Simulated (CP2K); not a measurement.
**C2H3Cl (SMILES C=CCl) at PM6**

Aim: the energy change on altering one bond length of C2H3Cl at PM6, from 2 runs. 

The calculation is run with CP2K 2026.2.

7 further runs of the same task are left out: 3 that didn't finish, 4 set aside as unsound or not needed.

**Experimental background.**

NIST CCCBDB quotes, for the gas: dipole moment 1.45 D.

The results are compared with them further down.

## (1) The system as given

C2H3Cl: 6 atoms, total charge 0, spin state singlet. SMILES: `C=CCl`. The coordinates come from a PBE0-D4/def2-TZVP relaxation.

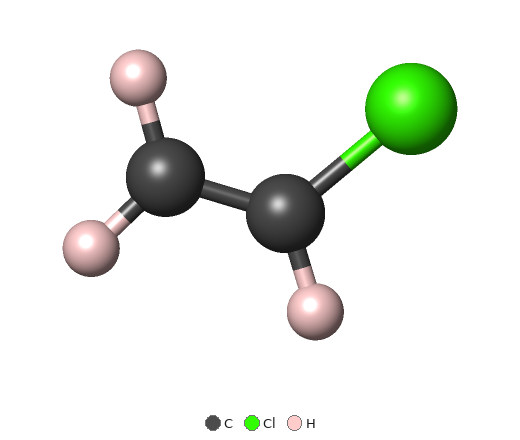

Viewed from a chosen angle; carbon dark grey, chlorine green, hydrogen pink.

## (2) A single-point energy at PM6

Input file gas.inp:

```
&GLOBAL
   PROJECT_NAME gas
   RUN_TYPE ENERGY
   PRINT_LEVEL MEDIUM
&END GLOBAL

&FORCE_EVAL
   METHOD QS
   &DFT
      # Quickstep
      &QS
         METHOD PM6
         EPS_DEFAULT 1.0E-10
         &SE
            &COULOMB
               CUTOFF [angstrom] 50
               RC_RANGE [angstrom] 0
            &END COULOMB
            &EXCHANGE
               CUTOFF [angstrom] 50
               RC_RANGE [angstrom] 0
            &END EXCHANGE
         &END SE
      &END QS
      # no periodic images
      &POISSON
         PERIODIC NONE
         POISSON_SOLVER ANALYTIC
      &END POISSON
      &SCF
         SCF_GUESS ATOMIC
         EPS_SCF 1.0E-07
         MAX_SCF 100
         ADDED_MOS 4
         &DIAGONALIZATION
            ALGORITHM STANDARD
         &END DIAGONALIZATION
         &MIXING
            METHOD DIRECT_P_MIXING
            ALPHA 0.4
         &END MIXING
      &END SCF
      &PRINT
         &MOMENTS
            PERIODIC F
            REFERENCE COM
            MAX_MOMENT 1
         &END MOMENTS
         &MO ON
            ENERGIES T
            OCCUPATION_NUMBERS T
            NDIGITS 6
            &EACH
               QS_SCF 0
            &END EACH
            ADD_LAST NUMERIC
         &END MO
         &HIRSHFELD OFF
         &END HIRSHFELD
      &END PRINT
   &END DFT
   &SUBSYS
      &CELL
         ABC 11.8 12.8 12.2
         PERIODIC NONE
      &END CELL
      &COORD
         C     -0.461860     0.202020    -0.539180
         C      0.378470    -0.011560     0.455830
         Cl     0.897380    -1.579540     0.939640
         H     -0.883050    -0.607730    -1.121290
         H     -0.744690     1.217510    -0.788270
         H      0.813760     0.779300     1.053260
      &END COORD
      &TOPOLOGY
         &CENTER_COORDINATES
         &END CENTER_COORDINATES
      &END TOPOLOGY
   &END SUBSYS
&END FORCE_EVAL
```

On the command line:

```
OMP_NUM_THREADS=1 cp2k.psmp -i gas.inp > gas.out 2>&1
```

Standard output:

```text
CP2K| version string:                                       CP2K version 2026.2
[...]
 GLOBAL| Method name                                                        CP2K
[...]
 GLOBAL| Run type                                                         ENERGY
[...]
                             - Atoms:                                          6
[...]
                             - Spherical basis functions:                     20
[...]
 Number of electrons:                                                         18
[...]
     1 P_Mix/Diag. 0.40E+00    0.0     0.76134806       -16.0517949802 -1.61E+01
[...]
    18 DIIS/Diag.  0.50E-07    0.0     0.00000006       -19.8309020553 -7.46E-14
  *** SCF run converged in    18 steps ***
  Core-core repulsion energy [eV]:                            798.24974397293965
  Core Hamiltonian energy [eV]:                              -855.51174917985873
  Two-electron integral energy [eV]:                         -964.72856568406678
  Electronic energy [eV]:                                   -1337.87603202189212
  Total energy [eV]:                                         -539.62628804895246
  Atomic reference energy [eV]:                               539.90958679519213
  Heat of formation [kcal/mol]:                                 6.53302480598517
[...]
 SE_DIPOLE| Moment [Debye]          0.46016934      -1.33054906       0.43449879
 SE_DIPOLE| Derivative [a.u.]       0.00000000       0.00000000       0.00000000
 ENERGY| Total FORCE_EVAL ( QS ) energy [hartree]            -19.830902055315178
[...]
```

Run time: 0.22 s. Hardware: 1 thread of Arm Neoverse V2, shared host.

## (3) The distorted shape, same level

Input file job.inp:

```
&force_eval
    method QS
    &dft
        charge 0
        multiplicity 1
        &qs
            method PM6
            eps_default 1.0E-10
            &se
                &coulomb
                    cutoff [angstrom] 50
                    rc_range [angstrom] 0
                &end coulomb
                &exchange
                    cutoff [angstrom] 50
                    rc_range [angstrom] 0
                &end exchange
            &end se
        &end qs
        &poisson
            periodic NONE
            poisson_solver ANALYTIC
        &end poisson
        &scf
            scf_guess ATOMIC
            eps_scf 1.0E-07
            max_scf 100
            added_mos 4
            &diagonalization
                algorithm STANDARD
            &end diagonalization
            &mixing
                method DIRECT_P_MIXING
                alpha 0.4
            &end mixing
        &end scf
        &print
            &moments
                periodic F
                reference COM
                max_moment 1
            &end moments
            &mo ON
                energies T
                occupation_numbers T
                ndigits 6
                &each
                    qs_scf 0
                &end each
                add_last NUMERIC
            &end mo
            &hirshfeld OFF
            &end hirshfeld
        &end print
    &end dft
    &subsys
        &cell
            abc [angstrom] 11.8 12.8 12.3
            periodic NONE
        &end cell
        &coord
            C     -0.398662     0.323520    -0.451837
            C      0.441668     0.109940     0.543173
            Cl     0.960578    -1.458040     1.026983
            H     -0.883050    -0.607730    -1.121290
            H     -0.681492     1.339010    -0.700927
            H      0.876958     0.900800     1.140603
        &end coord
        &topology
            &center_coordinates
            &end center_coordinates
        &end topology
    &end subsys
&end force_eval

&global
    project job
    run_type ENERGY
    print_level MEDIUM
&end global
```

On the command line:

```
OMP_NUM_THREADS=1 cp2k.psmp -i job.inp > job.out 2>&1
```

Standard output:

```text
CP2K| version string:                                       CP2K version 2026.2
[...]
 GLOBAL| Method name                                                        CP2K
[...]
 GLOBAL| Run type                                                         ENERGY
[...]
                             - Atoms:                                          6
[...]
                             - Spherical basis functions:                     20
[...]
 Number of electrons:                                                         18
[...]
     1 P_Mix/Diag. 0.40E+00    0.0     0.75643550       -16.1235400113 -1.61E+01
[...]
    17 DIIS/Diag.  0.73E-07    0.0     0.00000008       -19.8197411190 -7.43E-13
  *** SCF run converged in    17 steps ***
  Core-core repulsion energy [eV]:                            790.99756909498569
  Core Hamiltonian energy [eV]:                              -854.34100988359637
  Two-electron integral energy [eV]:                         -951.95828547424503
  Electronic energy [eV]:                                   -1330.32015262071877
  Total energy [eV]:                                         -539.32258352573319
  Atomic reference energy [eV]:                               539.90958679519213
  Heat of formation [kcal/mol]:                                13.53661804534078
[...]
 SE_DIPOLE| Moment [Debye]          0.60001622      -1.21811266       0.61354661
 SE_DIPOLE| Derivative [a.u.]       0.00000000       0.00000000       0.00000000
 ENERGY| Total FORCE_EVAL ( QS ) energy [hartree]            -19.819741118965148
[...]
```

Wall time 0.22 s (1 thread of Arm Neoverse V2, shared host).

## (4) Results

Level: PM6.

| quantity | value |
| --- | --- |
| first shape: total energy | -19.83090 Eh |
| first shape: dipole moment | 1.47 D |
| first shape: HOMO energy | -10.20 eV |
| first shape: LUMO energy | 0.48 eV |
| first shape: HOMO–LUMO gap | 10.69 eV |
| first shape: heat of formation | 6.5 kcal/mol |
| distorted shape: total energy | -19.81974 Eh |
| distorted shape: dipole moment | 1.49 D |
| distorted shape: HOMO energy | -10.12 eV |
| distorted shape: LUMO energy | 0.59 eV |
| distorted shape: HOMO–LUMO gap | 10.72 eV |
| distorted shape: heat of formation | 13.5 kcal/mol |
| energy change with the C1–H4 bond stretched from 1.083 to 1.245 Å | 0.304 eV |

With the C1–H4 bond stretched from 1.083 to 1.245 Å the energy rises by 0.30 eV (7.0 kcal/mol). The first shape isn't relaxed at this level, so the change isn't measured from a minimum. Experiment gives 1.45 D for the dipole moment (NIST CCCBDB), so the computed value is 0.02 D (1.6 %) too high.
